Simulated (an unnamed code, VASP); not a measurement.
**Mn3Si in two plane-wave programs**

Wanted: the spread between two codes on one cell, functional and k mesh. The cell comes out of the VASP series on this material, whose earlier steps may have relaxed, scaled or displaced it; both programs get it as it stands.

Method: plane waves, with VASP 6.6.1 beside it; relaxation of cell and atoms at r2SCAN, in the unnamed code.

## Step 1: Set-up

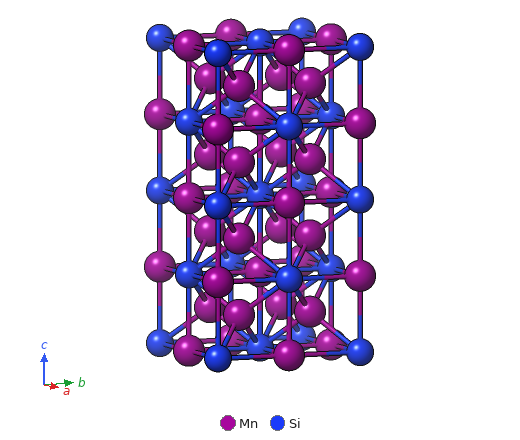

The starting structure, seen slightly off an axis (manganese purple, silicon blue). 1×1×2 cells are drawn. This picture shows the conventional cell, with its axes. Some periodic images of atoms are drawn too.

Structure file:

```cif
data_structure
_symmetry_space_group_name_H-M 'P 1'
_symmetry_Int_Tables_number 1
_cell_length_a 3.9395
_cell_length_b 3.9395
_cell_length_c 3.9395
_cell_angle_alpha 60.000
_cell_angle_beta 60.000
_cell_angle_gamma 60.000
_cell_volume 43.23
loop_
_atom_site_label
_atom_site_type_symbol
_atom_site_fract_x
_atom_site_fract_y
_atom_site_fract_z
_atom_site_occupancy
Mn1 Mn 0.75000 0.75000 0.75000 1
Mn2 Mn 0.25000 0.25000 0.25000 1
Mn3 Mn 0.50000 0.50000 0.50000 1
Si4 Si 0.00000 0.00000 0.00000 1
```

## Step 2: unnamed code: relaxation of cell and atoms, r2SCAN

The unnamed code runs on its default PAW (the set named soft_2) files.

The relaxed volume is the usual yardstick between codes: its relative difference is about their pressure difference at one cell divided by the bulk modulus.

Contents of input.yaml:

```yaml
crystal:
  lattice:
    - [0.0, 2.7856151889, 2.7856151889]
    - [2.7856151889, 0.0, 2.7856151889]
    - [2.7856151889, 2.7856151889, 0.0]
  atoms:
    - { symbol: Mn, position: [0.75, 0.75, 0.75], spin: 4.0 }
    - { symbol: Mn, position: [0.25, 0.25, 0.25], spin: -4.0 }
    - { symbol: Mn, position: [0.5, 0.5, 0.5], spin: 4.0 }
    - { symbol: Si, position: [0.0, 0.0, 0.0] }
hamiltonian:
  xc: r2scan
  pseudopotentials: { kind: paw }
magnetization:
  spin_polarized: true
kpoints:
  mp_grid: { grid: [12, 12, 12] }
scf:
  occupations: { method: methfessel_paxton, width: 0.15 }
relax:
  f_tol: 0.01
  max_steps: 60
  cell: { stress_tol: 0.05 }
output:
  forces: true
  stress: true
  write_density: true
  write_potential: true
  elf: true
  volumetric_format: npy
```

Command:

```sh
dft run input.yaml --threads 4 --pin off --max-ram 9216MiB --backend cpu --events-out ev --progress --plain --runs-dir out
```

Numbers of over 12 decimals in the logs are rounded to 6 here.

Log:

```text
Engine: dft, x86_64-unknown-linux-gnu
Pseudopotentials: kind: paw
Pseudopotential: Mn, paw, valence charge 15, recommended cutoff 500 eV (meta_gga), Mn.paw
Pseudopotential: Si, paw, valence charge 4, recommended cutoff 500 eV (meta_gga), Si.paw
Functional definition: r2SCAN
  parameter k0 = 0.174
  parameter k1 = 0.065
  parameter a1 = 4.9479
  exchange = r2scan_x(k0 = k0, k1 = k1, a1 = a1)
  correlation = r2scan_c
Crystal: 4 atoms, lattice volume = 43.231 Å³
Basis set: ecut = 500 eV, 1067 PW (Γ), exchange–correlation on 120×120×120 points (64 copies of the dense FFT grid, shifted against one another)
Bands: 37, of which v1, the nominal top of the filled ones, is band 25 counted from 1 (24 counted from 0)
Symmetry: 24 space group operations
Space group: F-43m (ITA 216), of the structure as read, at distance tolerance 3.5e-5 Å
Magnetic group: BNS 216.74 (UNI 1576), of the structure as read, at distance tolerance 3.5e-5 Å
k-points: 72 of 1728 (time reversal used)
Non-local potential: Mn, projectors of the file, l = 0: 3, l = 1: 2, l = 2: 3, l = 3: 1
Non-local potential: Si, projectors of the file, l = 0: 2, l = 1: 2, l = 2: 2
PAW form: soft (Blöchl's): semilocal exchange-correlation on the pseudo side does not see the compensation charge
PAW frozen core: Mn, regenerated for the run's functional (the file was generated under x = pbe(κ = 0.804, μ = 0.219515), c = pbe(β = 0.066725))
PAW frozen core: Si, regenerated for the run's functional (the file was generated under x = pbe(κ = 0.804, μ = 0.219515), c = pbe(β = 0.066725))
PAW one-centre angular grid: Mn, 590 points (default); XC on 160 Gauss nodes
PAW one-centre angular grid: Si, 302 points (default); XC on 160 Gauss nodes
Initial density: superposition of atomic densities (chi_scale 0.1, normalization cell)
Starting moments: Σ|m| = 12 μB on 3 of 4 sites
Initial wavefunctions: pseudopotential atomic-orbital guess
Functional: x = r2scan, c = r2scan; τ floored in thin density (d = 2e-4 eV/Å³)
SCF iter   1: F=—  HF=-12346.520049 eV  |F-HF|=—  |Δ(HF+E_count)|=         —  Δρ=7.09e-2 (↑6.69e-2 ↓7.09e-2)  dr2=2.47e0  dr2_τ=4.66e-2  dr2_m=1.19e0  M=3.336 μB ∫|m|=9.957 μB  β_m=1.00  ethr=3.10e-3  ⟨swp⟩=5.3  Hψ=19846  notcnv=0  defer=6
Mixer restart at iter 1: flushing history
preconditioner: auto → Kerker (q_TF=auto, 2.786 Å⁻¹)  [metal: Δε(μ)=0.003 eV  Ē_g=9.832 eV  σ=0.150 eV  W_gap=0.01  n_scr=14 (ndim 8)  ℏωp=28.2 eV  f_vac=0.000  D(μ)=4.82/eV (n_scr^D=58)]
spin=Collinear: Kerker preconditioning applied to the charge; magnetization (m = ρ↑ − ρ↓) channel mixes plain (no charge-response kernel on spin).
SCF iter   2: F=—  HF=-12346.632203 eV  |F-HF|=—  |Δ(HF+E_count)|=   1.12e-1  Δρ=1.73e-2 (↑1.73e-2 ↓1.70e-2)  dr2=3.95e-1  dr2_τ=6.19e-3  dr2_m=6.83e-3  M=3.206 μB ∫|m|=9.818 μB  β_m=1.00  ethr=3.10e-3  ⟨swp⟩=3.3  Hψ=11014  notcnv=0  defer=748  κ⁻¹=1.0e0(r=1)
SCF iter   3: F=—  HF=-12348.121871 eV  |F-HF|=—  |Δ(HF+E_count)|=    1.49e0  Δρ=1.53e-2 (↑1.12e-2 ↓1.53e-2)  dr2=1.56e-1  dr2_τ=1.40e-3  dr2_m=2.60e-2  M=3.100 μB ∫|m|=9.526 μB  β_m=1.00  ethr=8.06e-4  ⟨swp⟩=2.0  Hψ=6272  notcnv=0  defer=748  κ⁻¹=9.5e-2(r=2)
SCF iter   4: F=—  HF=-12350.328647 eV  |F-HF|=—  |Δ(HF+E_count)|=         —  Δρ=7.50e-2 (↑7.50e-2 ↓7.43e-2)  dr2=2.17e-1  dr2_τ=3.29e-2  dr2_m=2.15e0  M=2.545 μB ∫|m|=7.410 μB  β_m=1.00  ethr=3.18e-4  ⟨swp⟩=2.0  Hψ=6468  notcnv=0  defer=756
Mixer restart at iter 4: flushing history
SCF iter   5: F=—  HF=-12350.386907 eV  |F-HF|=—  |Δ(HF+E_count)|=         —  Δρ=6.20e-2 (↑6.20e-2 ↓5.55e-2)  dr2=1.77e-1  dr2_τ=2.23e-2  dr2_m=1.32e0  M=1.358 μB ∫|m|=6.127 μB  β_m=0.64  ethr=3.18e-4  ⟨swp⟩=2.0  Hψ=9997  notcnv=0  defer=769
Mixer restart at iter 5: flushing history
SCF iter   6: F=—  HF=-12350.720699 eV  |F-HF|=—  |Δ(HF+E_count)|=   3.34e-1  Δρ=4.66e-2 (↑4.39e-2 ↓4.66e-2)  dr2=1.35e-1  dr2_τ=1.21e-2  dr2_m=7.77e-1  M=1.026 μB ∫|m|=5.822 μB  β_m=1.00  ethr=3.18e-4  ⟨swp⟩=2.5  Hψ=8928  notcnv=0  defer=764  κ⁻¹=1.0e0(r=1)
SCF iter   7: F=—  HF=-12350.969916 eV  |F-HF|=—  |Δ(HF+E_count)|=   2.49e-1  Δρ=2.10e-2 (↑2.10e-2 ↓1.50e-2)  dr2=1.23e-1  dr2_τ=2.13e-3  dr2_m=1.10e-1  M=1.000 μB ∫|m|=5.533 μB  β_m=1.00  ethr=2.76e-4  ⟨swp⟩=2.0  Hψ=9902  notcnv=0  defer=785  κ⁻¹=4.3e-2(r=2)
SCF iter   8: F=—  HF=-12351.282267 eV  |F-HF|=—  |Δ(HF+E_count)|=   3.12e-1  Δρ=1.53e-2 (↑1.33e-2 ↓1.53e-2)  dr2=6.39e-2  dr2_τ=9.59e-4  dr2_m=7.05e-2  M=1.000 μB ∫|m|=5.451 μB  β_m=1.00  ethr=2.51e-4  ⟨swp⟩=2.0  Hψ=10859  notcnv=0  defer=784  κ⁻¹=2.3e-2(r=3)
SCF iter   9: F=—  HF=-12351.649479 eV  |F-HF|=—  |Δ(HF+E_count)|=   3.67e-1  Δρ=5.64e-3 (↑5.64e-3 ↓3.77e-3)  dr2=2.57e-2  dr2_τ=1.02e-4  dr2_m=5.36e-3  M=1.000 μB ∫|m|=5.431 μB  β_m=1.00  ethr=1.30e-4  ⟨swp⟩=2.0  Hψ=9761  notcnv=0  defer=794  κ⁻¹=1.4e-3(r=4)
SCF iter  10: F=—  HF=-12351.800400 eV  |F-HF|=—  |Δ(HF+E_count)|=   1.51e-1  Δρ=5.25e-3 (↑5.06e-3 ↓5.25e-3)  dr2=1.17e-2  dr2_τ=1.45e-4  dr2_m=8.29e-3  M=1.000 μB ∫|m|=5.406 μB  β_m=1.00  ethr=5.25e-5  ⟨swp⟩=2.0  Hψ=10904  notcnv=0  defer=792  κ⁻¹=4.3e-4(r=5)
[...]
SCF iter  31: F=—  HF=-12351.836606 eV  |F-HF|=—  |Δ(HF+E_count)|=   4.91e-6  S|Δr|=    0.00e0  Δρ=8.46e-6 (↑8.46e-6 ↓7.88e-6)  dr2=5.31e-8  dr2_τ=5.19e-10  dr2_m=6.60e-9  M=1.000 μB ∫|m|=5.301 μB  β_m=1.20  ethr=2.04e-10  ⟨swp⟩=8.8  Hψ=37861  notcnv=0  κ⁻¹=2.6e-6(r=8)
SCF iter  32: F=—  HF=-12351.836606 eV  |F-HF|=—  |Δ(HF+E_count)|=   8.94e-8  S|Δr|=    0.00e0  Δρ=6.15e-6 (↑6.15e-6 ↓3.99e-6)  dr2=2.64e-8  dr2_τ=2.44e-10  dr2_m=3.63e-9  M=1.000 μB ∫|m|=5.302 μB  β_m=1.20  ethr=1.08e-10  ⟨swp⟩=7.2  Hψ=26913  notcnv=0  κ⁻¹=2.3e-5(r=8)
SCF iter  33: F=-12351.836606 eV  HF=-12351.836606 eV  |F-HF|=5.16e-8  |Δ(HF+E_count)|=   6.50e-9  S|Δr|=    0.00e0  Δρ=4.93e-6 (↑4.93e-6 ↓3.26e-6)  dr2=1.28e-8  dr2_τ=9.41e-11  dr2_m=4.75e-9  M=1.000 μB ∫|m|=5.302 μB  ethr=5.38e-11  ⟨swp⟩=7.1  Hψ=26936  notcnv=0
SCF 1 converged in 33 iterations: F = -12351.836606 eV  dr2 = 1.28e-8
  greatest PAW one-centre occupation: 1.002 electrons in one spin orbital (limit 2), on the Mn atom at site 2 (counted from 0), in its partial waves of l = 1
relax step   1: F+E_penalty+E_count = -12351.83660641 eV  Δ(F+E_penalty+E_count) = +0.000e0 eV  max|allowed force component| = 3.930e-17 eV/Å  Δτ_max = 0.0000 Å  P = +8.532 GPa  Ω = 43.231 Å³  (33 SCF iters, dr2 threshold 1.00e-7 eV, accepted)
[...]
relax step   2: F+E_penalty+E_count = -12351.87133298 eV  Δ(F+E_penalty+E_count) = -3.473e-2 eV  max|allowed force component| = 4.743e-17 eV/Å  Δτ_max = 0.0000 Å  P = +3.674 GPa  Ω = 44.161 Å³  energy of the carried Pulay correction = -3.689e-4 eV  (11 SCF iters, dr2 threshold 4.00e-7 eV, accepted)
[...]
relax step   3: F+E_penalty+E_count = -12351.87989743 eV  Δ(F+E_penalty+E_count) = -8.564e-3 eV  max|allowed force component| = 4.976e-17 eV/Å  Δτ_max = 0.0000 Å  P = +0.275 GPa  Ω = 44.891 Å³  energy of the carried Pulay correction = -6.532e-4 eV  (11 SCF iters, dr2 threshold 4.00e-7 eV, accepted)
[...]
relax step   4: F+E_penalty+E_count = -12351.87992650 eV  Δ(F+E_penalty+E_count) = -2.908e-5 eV  max|allowed force component| = 5.209e-17 eV/Å  Δτ_max = 0.0000 Å  P = +0.003 GPa  Ω = 44.951 Å³  energy of the carried Pulay correction = -6.763e-4 eV  (8 SCF iters, dr2 threshold 1.89e-7 eV, accepted)
[...]
relax step   5: F+E_penalty+E_count = -12351.88068944 eV  Δ(F+E_penalty+E_count) = -7.629e-4 eV  max|allowed force component| = 5.320e-17 eV/Å  Δτ_max = 0.0000 Å  P = +0.022 GPa  Ω = 44.951 Å³  stress off target by 2.24e-2 GPa  SCF on the basis re-selected at this cell (its energy is not comparable with the rows above)  (18 SCF iters)
basis re-selected at this cell: Δ(F+E_penalty+E_count) = -7.629e-4 eV, ΔP = +0.019 GPa vs the last step (what re-selecting the basis moved, of the pressure what is left beyond the Pulay correction that the steps carried, after the strain that the cell walked since its last selection, with what the two solves' SCF thresholds leave and, on support functions, any second-order correction that the steps lacked; it is no m [...]
SCF converged after 18 iterations
Stability not checked: this state was not tested for a lower state beside it, because cold or Methfessel-Paxton smearing, or corrected tetrahedra, fill the levels in a way that the test cannot read (fill_not_monotonic; see scf.lower_state_search)
Magnetization: 1.0000 μB (25.0000 up, 24.0000 down)
Absolute magnetization: 5.6672 μB (∫|ρ↑−ρ↓|, with the PAW one-centre terms)
Spin contamination: 1.9646 ħ² per cell (⟨S²⟩ above its minimum at these occupations)
Per-site moments (μB) at R_I (Å): [(-1.091711, 1.008147), (-1.091863, 1.008147), (3.076995, 1.008147), (0.070903, 1.008147)]
Free energy (F): -12351.880689 eV
Harris-Foulkes:  -12351.880689 eV  (|F-HF|=2.00e-11)
Internal energy: -12351.879725 eV  (E = F + TS)
E sigma→0 (E₀):  -12351.880448 eV
Entropy (-TS):   -0.000964 eV (-0.241 meV/atom)
Fermi energy:    18.314716 eV
--- Per-component energies (eV) ---
  E_band       = -582.011001
  E_kinetic    = 970.474918
  E_local      = -5619.671513  (includes V_loc(G=0)·N_el)
  E_nonlocal   = 748.025528
  E_hartree    = 2385.274514
  E_xc         = -387.618846
  E_vxc        = -545.471855  (∫ρ·V_xc dr)
  E_paw        = -4447.548632  (= ΣΔE_a)
  E_vpaw       = -942.003094  (= ΣTr[D̂ρ^β])
  E_aug_tail   = -0.000009  (compensation charges beyond the density's cutoff)
  E_vtau       = 36.086075  (kinetic-family band-sum trace: ∫τ·v_τ [+ j·A + Jᵃ·Aᵃ] dr)
  E_ewald      = -5999.890122
  E_core_change = -0.925562  (= ΣΔE_core)
  E_smearing   = -0.000964  (= −TS)
  E_closure    = -0.000000  (closes the sum)
  Σ components = -12351.880689   (vs F -12351.880689, Δ=0.00e0)
--- Forces (eV/Å), atoms counted from 1 ---
  atom   1  Mn    -0.00000000     0.00000000     0.00000000
  atom   2  Mn     0.00000000    -0.00000000    -0.00000000
  atom   3  Mn     0.00000000     0.00000000    -0.00000000
  atom   4  Si     0.00000000     0.00000000     0.00000000
  max |Σ_I F_I| component: 9.25e-18 eV/Å
--- Stress (GPa, compression-positive) ---
        0.022374       0.000000      -0.000000
        0.000000       0.022374       0.000000
        0.000000      -0.000000       0.022374
  P = ⅓ Tr σ = 0.0224 GPa (0.224 kbar)
--- Band table (eV; the first three rows and the last of 144) ---
  k-point 0 ↑: bands = [... 21 lower, 17.6502, 17.6502, 19.2779, 19.2779, 19.2779, 19.5765, 19.5765, 22.2385, ... 8 higher]
  k-point 1 ↑: bands = [... 21 lower, 17.6340, 17.6340, 19.1377, 19.1498, 19.1498, 19.5847, 19.5847, 22.2874, ... 8 higher]
  k-point 2 ↑: bands = [... 21 lower, 17.5900, 17.5900, 18.8453, 18.8721, 18.8721, 19.5216, 19.5216, 21.9427, ... 8 higher]
  k-point 71 ↓: bands = [... 21 lower, 16.0575, 16.5894, 16.7420, 19.4329, 19.4329, 19.5634, 19.5634, 20.2522, ... 8 higher]
--- Relaxed structure (4 steps of the walk, 4 accepted, 1 SCFs on fresh bases) ---
  F+E_penalty+E_count = -12351.88068944 eV   max|allowed force component| = 5.320e-17 eV/Å   (the final SCF, on the basis selected at the relaxed cell)
  cell:  # Å, volume = 44.9508 Å³
    - [0, 2.822079, 2.822079]
    - [2.822079, 0, 2.822079]
    - [2.822079, 2.822079, 0]
  atoms:
    - { symbol: Mn, position: [0.750000, 0.750000, 0.750000] }
    - { symbol: Mn, position: [0.25, 0.25, 0.25] }
    - { symbol: Mn, position: [0.5, 0.5, 0.5] }
    - { symbol: Si, position: [0, 0, 0] }
```

It took 78 s on 4 threads of INTEL XEON PLATINUM 8581C at 2.10GHz (Emerald Rapids), shared host; peak memory 0.83 GiB.

(Continued in part 2 of 2.)

[Lines on the potential files, build, host, timing and source positions are cut from VASP's logs without a mark.]

[Logs are printed without paths, hosts, clocks, repeated set-up lines and the standing remarks that a program may print on its own settings, such as how far it seeks lower states.]

[Hosts, paths, dates, database ids (printed as entryN), source tags and the programs' standing remarks are cut or masked in the printed files.]
